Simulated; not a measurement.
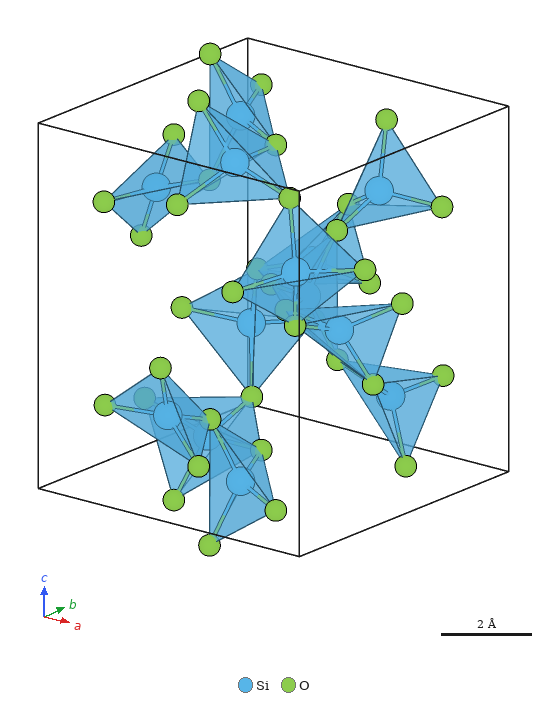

The structure (polyhedral view of the cell of the calculation, seen at an oblique angle; polyhedra are completed across the faces of the cell).

**Field-gradient calculation of SiO2 (part 1 of 2)**

SiO2 (P4₁2₁2, 36 atoms in the cell), computed with DFT, PBE, plane waves, PAW, no spin polarisation.

## The input
```yaml
crystal:
  lattice:
    - [7.464, 0.0, 0.0]
    - [0.0, 7.464, 0.0]
    - [0.0, 0.0, 8.62]
  atoms:
    - { symbol: Si, position: [0.4301096747, 0.4301096747, 0.0] }
    - { symbol: Si, position: [0.0698903253, 0.9301096747, 0.25] }
    - { symbol: Si, position: [0.5698903253, 0.5698903253, 0.5] }
    - { symbol: Si, position: [0.9301096747, 0.0698903253, 0.75] }
    - { symbol: Si, position: [0.3740961031, 0.152187799, 0.2344320562] }
    - { symbol: Si, position: [0.347812201, 0.8740961031, 0.4844320562] }
    - { symbol: Si, position: [0.6259038969, 0.847812201, 0.7344320562] }
    - { symbol: Si, position: [0.652187799, 0.1259038969, 0.9844320562] }
    - { symbol: Si, position: [0.8740961031, 0.347812201, 0.5155679438] }
    - { symbol: Si, position: [0.847812201, 0.6259038969, 0.2655679438] }
    - { symbol: Si, position: [0.1259038969, 0.652187799, 0.0155679438] }
    - { symbol: Si, position: [0.152187799, 0.3740961031, 0.7655679438] }
    - { symbol: O, position: [0.3704353298, 0.3588996299, 0.1746251381] }
    - { symbol: O, position: [0.1411003701, 0.8704353298, 0.4246251381] }
    - { symbol: O, position: [0.6295646702, 0.6411003701, 0.6746251381] }
    - { symbol: O, position: [0.8588996299, 0.1295646702, 0.9246251381] }
    - { symbol: O, position: [0.8704353298, 0.1411003701, 0.5753748619] }
    - { symbol: O, position: [0.6411003701, 0.6295646702, 0.3253748619] }
    - { symbol: O, position: [0.1295646702, 0.8588996299, 0.0753748619] }
    - { symbol: O, position: [0.3588996299, 0.3704353298, 0.8253748619] }
    - { symbol: O, position: [0.1511079951, 0.1301533217, 0.2263218185] }
    - { symbol: O, position: [0.3698466783, 0.6511079951, 0.4763218185] }
    - { symbol: O, position: [0.8488920049, 0.8698466783, 0.7263218185] }
    - { symbol: O, position: [0.6301533217, 0.3488920049, -0.0236781815] }
    - { symbol: O, position: [0.6511079951, 0.3698466783, 0.5236781815] }
    - { symbol: O, position: [0.8698466783, 0.8488920049, 0.2736781815] }
    - { symbol: O, position: [0.3488920049, 0.6301533217, 1.0236781815] }
    - { symbol: O, position: [0.1301533217, 0.1511079951, 0.7736781815] }
    - { symbol: O, position: [0.4246730537, 0.053828925, 0.3962916671] }
    - { symbol: O, position: [0.446171075, 0.9246730537, 0.6462916671] }
    - { symbol: O, position: [0.5753269463, 0.946171075, 0.8962916671] }
    - { symbol: O, position: [0.553828925, 0.0753269463, 0.1462916671] }
    - { symbol: O, position: [0.9246730537, 0.446171075, 0.3537083329] }
    - { symbol: O, position: [0.946171075, 0.5753269463, 0.1037083329] }
    - { symbol: O, position: [0.0753269463, 0.553828925, 0.8537083329] }
    - { symbol: O, position: [0.053828925, 0.4246730537, 0.6037083329] }
kpoints:
  mp_grid: { grid: [3, 3, 3] }
scf:
  occupations: { method: fermi_dirac, width: 0.02 }
  n_extra_bands: 16
hamiltonian:
  xc: pbe
  pseudopotentials: { kind: paw }
output:
  forces: true
  stress: true
  populations: true
  efg: { quadrupole_moments_barn: { O: -0.02558 }, contact_densities: true }
  write_density: true
  write_potential: true
  elf: true
  volumetric_format: npy
```

Launched with:
```bash
dft run input.yaml --threads 4 --pin off --max-ram 8192MiB --backend cpu --events-out ev --progress --plain --runs-dir out
```

## The program's output
```
scf.n_extra_bands = 16 over 96 filled bands (N_el = 192.0): the run solves 112 bands
Engine: dft, x86_64-unknown-linux-gnu
Pseudopotentials: kind: paw
Pseudopotential: Si, paw, valence charge 4, recommended cutoff 420 eV (normal), Si.paw
Pseudopotential: O, paw, valence charge 6, recommended cutoff 420 eV (normal), O.paw
Functional definition: PBE
  parameter kappa = 0.804
  parameter beta = 0.06672455060314922
  exchange = pbe_x(kappa = kappa, mu = beta*pi^2/3)
  correlation = pbe_c(beta = beta)
Crystal: 36 atoms, lattice volume = 480.231 Å³
Basis set: ecut = 420 eV, 9341 PW (Γ), exchange–correlation on 100×100×120 points (8 copies of the dense FFT grid, shifted against one another)
Bands: 112, of which v1, the nominal top of the filled ones, is band 96 counted from 1 (95 counted from 0)
Symmetry: 8 space group operations
Space group: P41212 (ITA 92), of the structure as read, at distance tolerance 7.8e-5 Å
k-points: 6 of 27
Non-local potential: Si, projectors of the file, l = 0: 2, l = 1: 2, l = 2: 2
Non-local potential: O, projectors of the file, l = 0: 2, l = 1: 2, l = 2: 1
PAW form: soft (Blöchl's): semilocal exchange-correlation on the pseudo side does not see the compensation charge
PAW one-centre angular grid: Si, 110 points (default); XC on 64 Gauss nodes
PAW one-centre angular grid: O, 110 points (default); XC on 64 Gauss nodes
Initial density: superposition of atomic densities (neutral atoms: chi_scale 0, normalization atom), corrected by the library's trained network
Initial wavefunctions: pseudopotential atomic-orbital guess
Functional: x = pbe(κ = 0.804, μ = 0.2195149727645171), c = pbe(β = 0.06672455060314922)
SCF iter   1: F=—  HF=-21274.225635 eV  |F-HF|=—  |Δ(HF+E_count)|=         —  Δρ=2.28e-3  dr2=1.65e-2  ethr=1.77e-3  ⟨swp⟩=7.2  Hψ=3304  notcnv=0  defer=21
preconditioner: auto → Resta (q_TF=auto, 2.342 Å⁻¹)  ε∞=3.9  [insulator: Δε(μ)=4.331 eV  Ē_g=13.906 eV  σ=0.020 eV  W_gap=1.00  n_scr=90 (ndim 8)  ℏωp=23.5 eV  f_vac=0.168  D(μ)=0.00/eV (n_scr^D=0)  ε∞_Penn≈3.9]
SCF iter   2: F=—  HF=-21274.232515 eV  |F-HF|=—  |Δ(HF+E_count)|=   6.88e-3  Δρ=1.26e-3  dr2=5.20e-3  ethr=8.58e-6  ⟨swp⟩=2.2  Hψ=1330  notcnv=0  defer=61
SCF iter   3: F=—  HF=-21274.237187 eV  |F-HF|=—  |Δ(HF+E_count)|=   4.67e-3  Δρ=5.54e-4  dr2=1.39e-3  ethr=2.71e-6  ⟨swp⟩=2.0  Hψ=1078  notcnv=0  defer=61
SCF iter   4: F=—  HF=-21274.237198 eV  |F-HF|=—  |Δ(HF+E_count)|=   1.06e-5  Δρ=1.21e-4  dr2=6.87e-5  ethr=7.22e-7  ⟨swp⟩=2.0  Hψ=1086  notcnv=0  defer=61
SCF iter   5: F=—  HF=-21274.236784 eV  |F-HF|=—  |Δ(HF+E_count)|=   4.14e-4  Δρ=8.86e-5  dr2=2.91e-5  ethr=3.58e-8  ⟨swp⟩=2.0  Hψ=1187  notcnv=0  defer=61
SCF iter   6: F=—  HF=-21274.236784 eV  |F-HF|=—  |Δ(HF+E_count)|=   3.01e-7  Δρ=2.01e-5  dr2=2.20e-6  ethr=1.51e-8  ⟨swp⟩=2.0  Hψ=1048  notcnv=0  defer=61
SCF iter   7: F=—  HF=-21274.236785 eV  |F-HF|=—  |Δ(HF+E_count)|=   1.19e-6  Δρ=6.19e-6  dr2=2.29e-7  ethr=1.15e-9  ⟨swp⟩=2.0  Hψ=1039  notcnv=0  defer=61
SCF iter   8: F=-21274.236785 eV  HF=-21274.236785 eV  |F-HF|=2.10e-8  |Δ(HF+E_count)|=   3.17e-7  Δρ=3.68e-6  dr2=4.88e-8  ethr=5.21e-11  ⟨swp⟩=17.8  Hψ=5679  notcnv=0
SCF 1 converged in 8 iterations: F = -21274.236785 eV  dr2 = 4.88e-8
  greatest PAW one-centre occupation: 0.868 electrons in one spin orbital (limit 2), on the O atom at site 25 (counted from 0), in its partial waves of l = 0
```

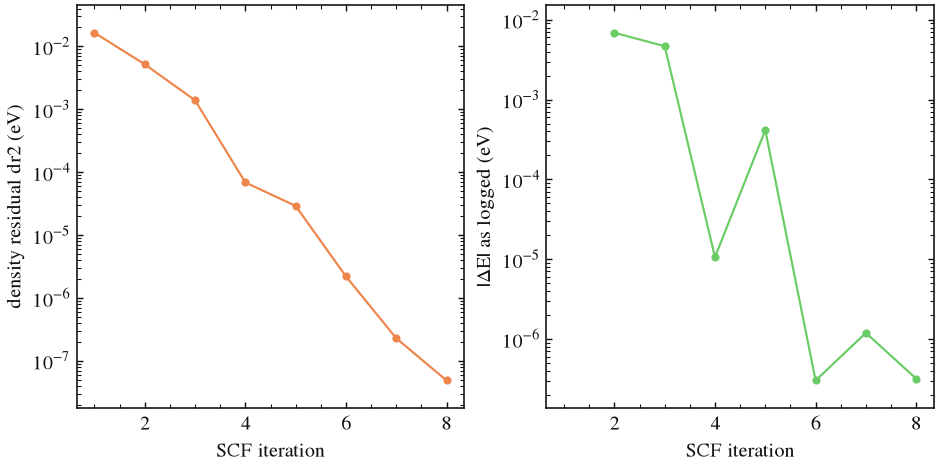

Convergence of the self-consistent field: density residual dr2 and size of the energy change against the SCF iteration. The residual falls at every step.

```
SCF converged after 8 iterations
Free energy (F): -21274.236785 eV
Harris-Foulkes:  -21274.236785 eV  (|F-HF|=2.10e-8)
Internal energy: -21274.236785 eV  (E = F + TS)
E sigma→0 (E₀):  -21274.236785 eV
Fermi energy:    4.367038 eV
--- Per-component energies (eV) ---
  E_band       = -877.353307
  E_kinetic    = 4829.183515
  E_local      = -12827.997433  (includes V_loc(G=0)·N_el)
  E_nonlocal   = 1442.391342
  E_hartree    = 4720.367092
  E_xc         = -2455.120234
  E_vxc        = -2850.442249  (∫ρ·V_xc dr)
  E_paw        = -9967.812183  (= ΣΔE_a)
  E_vpaw       = -911.283263  (= ΣTr[D̂ρ^β])
  E_aug_tail   = 0.060951  (compensation charges beyond the density's cutoff)
  E_ewald      = -7015.309836
  E_smearing   = -0.000000  (= −TS)
  E_closure    = 0.000000  (closes the sum)
  Σ components = -21274.236785   (vs F -21274.236785, Δ=0.00e0)
--- Forces (eV/Å), atoms counted from 1 ---
  atom   1  Si     0.00909292     0.00909292    -0.00000000
  atom   2  Si    -0.00909292     0.00909292     0.00000000
  atom   3  Si    -0.00909292    -0.00909292    -0.00000000
  atom   4  Si     0.00909292    -0.00909292     0.00000000
  atom   5  Si     0.00560272    -0.00255286    -0.00443085
  atom   6  Si     0.00255286     0.00560272    -0.00443085
  atom   7  Si    -0.00560272     0.00255286    -0.00443085
  atom   8  Si    -0.00255286    -0.00560272    -0.00443085
  atom   9  Si     0.00560272     0.00255286     0.00443085
  atom  10  Si     0.00255286    -0.00560272     0.00443085
  atom  11  Si    -0.00560272    -0.00255286     0.00443085
  atom  12  Si    -0.00255286     0.00560272     0.00443085
  atom  13  O     -0.00296985    -0.00395849     0.00339600
  atom  14  O      0.00395849    -0.00296985     0.00339600
  atom  15  O      0.00296985     0.00395849     0.00339600
  atom  16  O     -0.00395849     0.00296985     0.00339600
  atom  17  O     -0.00296985     0.00395849    -0.00339600
  atom  18  O      0.00395849     0.00296985    -0.00339600
  atom  19  O      0.00296985    -0.00395849    -0.00339600
  atom  20  O     -0.00395849    -0.00296985    -0.00339600
  atom  21  O     -0.00275127    -0.00196782     0.00327294
  atom  22  O      0.00196782    -0.00275127     0.00327294
  atom  23  O      0.00275127     0.00196782     0.00327294
  atom  24  O     -0.00196782     0.00275127     0.00327294
  atom  25  O     -0.00275127     0.00196782    -0.00327294
  atom  26  O      0.00196782     0.00275127    -0.00327294
  atom  27  O      0.00275127    -0.00196782    -0.00327294
  atom  28  O     -0.00196782    -0.00275127    -0.00327294
  atom  29  O     -0.00210619    -0.00581170     0.00443918
  atom  30  O      0.00581170    -0.00210619     0.00443918
  atom  31  O      0.00210619     0.00581170     0.00443918
  atom  32  O     -0.00581170     0.00210619     0.00443918
  atom  33  O     -0.00210619     0.00581170    -0.00443918
  atom  34  O      0.00581170     0.00210619    -0.00443918
  atom  35  O      0.00210619    -0.00581170    -0.00443918
  atom  36  O     -0.00581170    -0.00210619    -0.00443918
  max |Σ_I F_I| component: 8.24e-18 eV/Å
--- Stress (GPa, compression-positive) ---
        6.506836       0.000000       0.000000
        0.000000       6.506836       0.000000
        0.000000       0.000000       6.719672
  P = ⅓ Tr σ = 6.5778 GPa (65.778 kbar)
--- PAW observables at the nuclei: V_zz in 10²¹ V/m², potentials from the cell's mean, atoms counted from 1 ---
  atom   1  Si V_zz =    +6.901851   η = 0.6175   by run symmetry: allowed
            electrostatic potential = -1354.387535 V   contact ρ = 12802.790890 e/Å³
  atom   2  Si V_zz =    +6.901851   η = 0.6175   by run symmetry: allowed
            electrostatic potential = -1354.387535 V   contact ρ = 12802.790890 e/Å³
  atom   3  Si V_zz =    +6.901851   η = 0.6175   by run symmetry: allowed
            electrostatic potential = -1354.387535 V   contact ρ = 12802.790890 e/Å³
  atom   4  Si V_zz =    +6.901851   η = 0.6175   by run symmetry: allowed
            electrostatic potential = -1354.387535 V   contact ρ = 12802.790890 e/Å³
  atom   5  Si V_zz =    +7.751664   η = 0.3724   by run symmetry: allowed
            electrostatic potential = -1354.240340 V   contact ρ = 12802.265162 e/Å³
  atom   6  Si V_zz =    +7.751664   η = 0.3724   by run symmetry: allowed
            electrostatic potential = -1354.240340 V   contact ρ = 12802.265162 e/Å³
  atom   7  Si V_zz =    +7.751664   η = 0.3724   by run symmetry: allowed
            electrostatic potential = -1354.240340 V   contact ρ = 12802.265162 e/Å³
  atom   8  Si V_zz =    +7.751664   η = 0.3724   by run symmetry: allowed
            electrostatic potential = -1354.240340 V   contact ρ = 12802.265162 e/Å³
  atom   9  Si V_zz =    +7.751664   η = 0.3724   by run symmetry: allowed
            electrostatic potential = -1354.240340 V   contact ρ = 12802.265162 e/Å³
  atom  10  Si V_zz =    +7.751664   η = 0.3724   by run symmetry: allowed
            electrostatic potential = -1354.240340 V   contact ρ = 12802.265162 e/Å³
  atom  11  Si V_zz =    +7.751664   η = 0.3724   by run symmetry: allowed
            electrostatic potential = -1354.240340 V   contact ρ = 12802.265162 e/Å³
  atom  12  Si V_zz =    +7.751664   η = 0.3724   by run symmetry: allowed
            electrostatic potential = -1354.240340 V   contact ρ = 12802.265162 e/Å³
  atom  13  O  V_zz =    +8.758611   η = 0.7498   by run symmetry: allowed   C_q = -5.4174 MHz
            electrostatic potential = -618.889085 V   contact ρ = 2155.397900 e/Å³
  atom  14  O  V_zz =    +8.758611   η = 0.7498   by run symmetry: allowed   C_q = -5.4174 MHz
            electrostatic potential = -618.889085 V   contact ρ = 2155.397900 e/Å³
  atom  15  O  V_zz =    +8.758611   η = 0.7498   by run symmetry: allowed   C_q = -5.4174 MHz
            electrostatic potential = -618.889085 V   contact ρ = 2155.397900 e/Å³
  atom  16  O  V_zz =    +8.758611   η = 0.7498   by run symmetry: allowed   C_q = -5.4174 MHz
            electrostatic potential = -618.889085 V   contact ρ = 2155.397900 e/Å³
  atom  17  O  V_zz =    +8.758611   η = 0.7498   by run symmetry: allowed   C_q = -5.4174 MHz
            electrostatic potential = -618.889085 V   contact ρ = 2155.397900 e/Å³
  atom  18  O  V_zz =    +8.758611   η = 0.7498   by run symmetry: allowed   C_q = -5.4174 MHz
            electrostatic potential = -618.889085 V   contact ρ = 2155.397900 e/Å³
  atom  19  O  V_zz =    +8.758611   η = 0.7498   by run symmetry: allowed   C_q = -5.4174 MHz
            electrostatic potential = -618.889085 V   contact ρ = 2155.397900 e/Å³
  atom  20  O  V_zz =    +8.758611   η = 0.7498   by run symmetry: allowed   C_q = -5.4174 MHz
            electrostatic potential = -618.889085 V   contact ρ = 2155.397900 e/Å³
  atom  21  O  V_zz =    +8.804610   η = 0.8039   by run symmetry: allowed   C_q = -5.4458 MHz
            electrostatic potential = -618.896969 V   contact ρ = 2155.835873 e/Å³
  atom  22  O  V_zz =    +8.804610   η = 0.8039   by run symmetry: allowed   C_q = -5.4458 MHz
            electrostatic potential = -618.896969 V   contact ρ = 2155.835873 e/Å³
  atom  23  O  V_zz =    +8.804610   η = 0.8039   by run symmetry: allowed   C_q = -5.4458 MHz
            electrostatic potential = -618.896969 V   contact ρ = 2155.835873 e/Å³
  atom  24  O  V_zz =    +8.804610   η = 0.8039   by run symmetry: allowed   C_q = -5.4458 MHz
            electrostatic potential = -618.896969 V   contact ρ = 2155.835873 e/Å³
  atom  25  O  V_zz =    +8.804610   η = 0.8039   by run symmetry: allowed   C_q = -5.4458 MHz
            electrostatic potential = -618.896969 V   contact ρ = 2155.835873 e/Å³
  atom  26  O  V_zz =    +8.804610   η = 0.8039   by run symmetry: allowed   C_q = -5.4458 MHz
            electrostatic potential = -618.896969 V   contact ρ = 2155.835873 e/Å³
  atom  27  O  V_zz =    +8.804610   η = 0.8039   by run symmetry: allowed   C_q = -5.4458 MHz
            electrostatic potential = -618.896969 V   contact ρ = 2155.835873 e/Å³
  atom  28  O  V_zz =    +8.804610   η = 0.8039   by run symmetry: allowed   C_q = -5.4458 MHz
            electrostatic potential = -618.896969 V   contact ρ = 2155.835873 e/Å³
  atom  29  O  V_zz =    +9.596180   η = 0.5042   by run symmetry: allowed   C_q = -5.9354 MHz
```

Timing: the run behind this (36 atoms in its input) took 9.3 s (wall time) on 4 threads of Intel Xeon 6975P-C (Granite Rapids), with a peak memory of 1.4 GiB. The host was shared, so the time is rough. The program was a development build.
